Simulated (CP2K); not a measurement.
**A series of single points on PbF2**

System: PbF2 (Fm-3m, 3 atoms in the cell).
Method: Kohn-Sham DFT of a periodic cell, PBEsol, GTH-PBE with UZH-TZVP basis, no spin polarisation (CP2K 2026.2).

The 6 runs differ only in the geometry, by an even scaling of the cell at fixed fractional positions. The structure derives from an entry of the Crystallography Open Database.

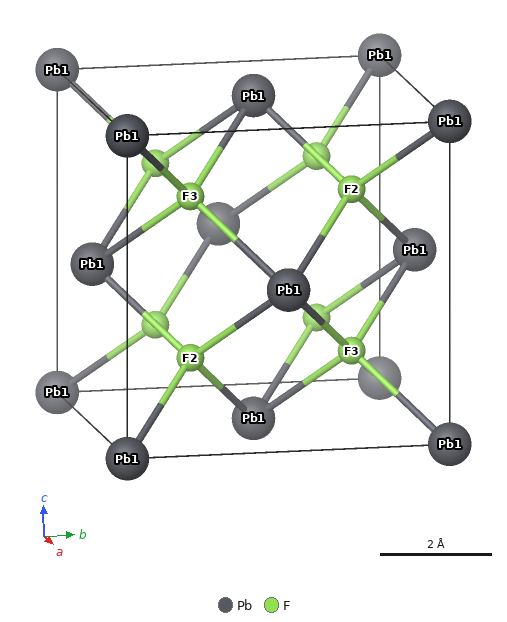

Figure 1. The structure of run 4 (ball-and-stick view of the cell 4 times as large as that of the calculation, set on its symmetry axes, seen slightly off an axis; atoms are numbered from 1 in the order of the input).

**Input of run 4**
```
&GLOBAL
  PROJECT pbf2_eos
  RUN_TYPE ENERGY_FORCE
  PRINT_LEVEL LOW
&END GLOBAL
&FORCE_EVAL
  METHOD QS
  STRESS_TENSOR ANALYTICAL
  &DFT
    BASIS_SET_FILE_NAME BASIS_MOLOPT_UZH
    POTENTIAL_FILE_NAME POTENTIAL_UZH
    WFN_RESTART_FILE_NAME previous-RESTART.kp
    &MGRID
      CUTOFF 750
      REL_CUTOFF 60
      NGRIDS 4
    &END MGRID
    &QS
      METHOD GPW
      EPS_DEFAULT 1.0E-10
    &END QS
    &KPOINTS
      SCHEME MONKHORST-PACK 8 8 8
      GAMMA_CENTERED T
      SYMMETRY T
      SYMMETRY_BACKEND SPGLIB
    &END KPOINTS
    &SCF
      SCF_GUESS RESTART
      EPS_SCF 1.0E-6
      MAX_SCF 100
      ADDED_MOS 12
      CHOLESKY OFF
      EPS_EIGVAL 1.0E-7
      &DIAGONALIZATION ON
        ALGORITHM STANDARD
      &END DIAGONALIZATION
      &MIXING ON
        METHOD BROYDEN_MIXING
        ALPHA 0.4
        BETA 1.5
        NBUFFER 8
      &END MIXING
      &SMEAR ON
        METHOD FERMI_DIRAC
        ELECTRONIC_TEMPERATURE 580.23
      &END SMEAR
    &END SCF
    &XC
      &XC_FUNCTIONAL
        &GGA_X_PBE_SOL
        &END GGA_X_PBE_SOL
        &GGA_C_PBE_SOL
        &END GGA_C_PBE_SOL
      &END XC_FUNCTIONAL
    &END XC
    &PRINT
      &KPOINTS ON
      &END KPOINTS
      &MULLIKEN ON
      &END MULLIKEN
      &MO ON
        ENERGIES T
        OCCUPATION_NUMBERS T
        &EACH
          QS_SCF 0
        &END EACH
        ADD_LAST NUMERIC
      &END MO
    &END PRINT
  &END DFT
  &SUBSYS
    &CELL
      A 4.2190055856 0.0000000000 0.0000000000
      B 2.1095027927 3.6537660158 0.0000000000
      C 2.1095027927 1.2179220053 3.4448036356
      PERIODIC XYZ
    &END CELL
    &COORD
      Pb  0.0000000000 0.0000000000 0.0000000000
      F   6.3285083782 3.6537660158 2.5836027267
      F   2.1095027927 1.2179220053 0.8612009089
    &END COORD
    &KIND Pb
      BASIS_SET TZVP-MOLOPT-PBE-GTH-q4
      POTENTIAL GTH-PBE-q4
    &END KIND
    &KIND F
      BASIS_SET TZVP-MOLOPT-PBE-GTH-q7
      POTENTIAL GTH-PBE-q7
    &END KIND
    &PRINT
      &ATOMIC_COORDINATES ON
      &END ATOMIC_COORDINATES
      &CELL ON
      &END CELL
      &SYMMETRY ON
      &END SYMMETRY
    &END PRINT
  &END SUBSYS
  &PRINT
    &FORCES ON
    &END FORCES
    &STRESS_TENSOR ON
    &END STRESS_TENSOR
  &END PRINT
&END FORCE_EVAL
```

Command:
```bash
OMP_NUM_THREADS=1 cp2k.psmp -i pbf2_eos.inp -o pbf2_eos.out
```

Run 3 differs from it as follows:
```diff
-      A 4.2190055856 0.0000000000 0.0000000000
-      B 2.1095027927 3.6537660158 0.0000000000
-      C 2.1095027927 1.2179220053 3.4448036356
+      A 4.1631181364 0.0000000000 0.0000000000
+      B 2.0815590682 3.6053660650 0.0000000000
+      C 2.0815590682 1.2017886883 3.3991717244
-      F   6.3285083782 3.6537660158 2.5836027267
-      F   2.1095027927 1.2179220053 0.8612009089
+      F   6.2446772046 3.6053660650 2.5493787933
+      F   2.0815590682 1.2017886883 0.8497929311
```

**Results, with one run withheld**

```csv
run,volume per atom (Å³),"free energy per atom, from the lowest run given (meV)",pressure (GPa),gap on the mesh (eV)
1,16.313,29.45,7.26,4.16
2,16.660,16.06,5.15,4.17
3,17.007,?,?,?
4,17.701,0.00,0.08,4.20
5,18.048,1.31,−1.26,4.21
6,18.395,5.37,−2.46,4.22
```

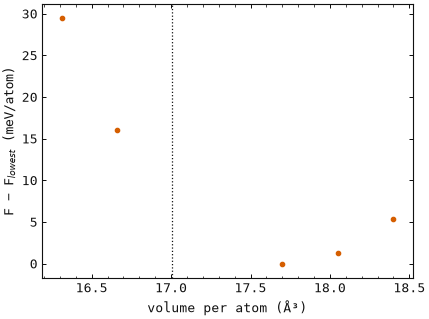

Figure 2. Free energy per atom of the runs given; the dotted line marks run 3.

What should run 3 give?

A cubic polynomial in V^(−2/3) (the Birch–Murnaghan form), fitted to the 5 runs given, misses them by under 0.01 meV per atom. With x = V^(−2/3) − 0.14897 Å⁻², it reads F = 1.4158 + 1541 x + 4.1996e+05 x² + 1.0216e+06 x³ (meV per atom). At run 3 it gives 6.99 meV per atom, and the run itself gives 6.99. The slope of the fit gives a pressure −dF/dV of 3.27 GPa there, and the run prints 3.26 GPa. The fit has its minimum at 17.721 Å³ per atom, where V d²F/dV² gives 72.1 GPa: the bulk modulus at this level, since symmetry fixes the shape and the positions. The gap on the mesh goes, without turning, from 4.16 eV in run 1 to 4.22 eV in run 6; run 3 has 4.18 eV. These are gaps of this functional on this mesh, which can miss the band edges; they aren't the measured gap.

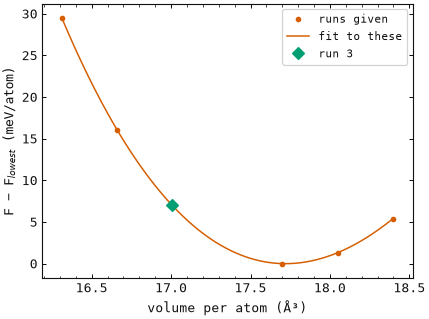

Figure 3. The fit and the withheld run.

**Some lines of the output (run 3)**
```
[...]
 CELL| Volume [angstrom^3]:                                            51.020088
 CELL_REF| Volume [angstrom^3]:                                        51.020088
                        Smear method:                                FERMI_DIRAC
  Step     Update method      Time    Convergence         Total energy    Change
  Fermi energy:                                                 0.10625246522359
  Total energy:                                               -51.96217730339431
  Total energy (extrapolated to T->0):                        -51.96217730339431
 MO| E(Fermi):            0.106252 a.u.          2.891277 eV
 MO| Band gap:            0.202658 a.u.          5.514599 eV
 MO| Band gap:            0.193873 a.u.          5.275540 eV
 MO| Band gap:            0.174843 a.u.          4.757715 eV
 MO| Band gap:            0.216017 a.u.          5.878118 eV
 MO| Band gap:            0.213001 a.u.          5.796056 eV
```

Notes: Spin–orbit coupling is left out, which matters for Pb.

Cost: 6 timed runs behind this (PBEsol single point; inputs of 3 atoms) needed 18 to 21 s of wall time each (median 19 s), on one thread of Arm Neoverse V2. The hosts were shared with other jobs.
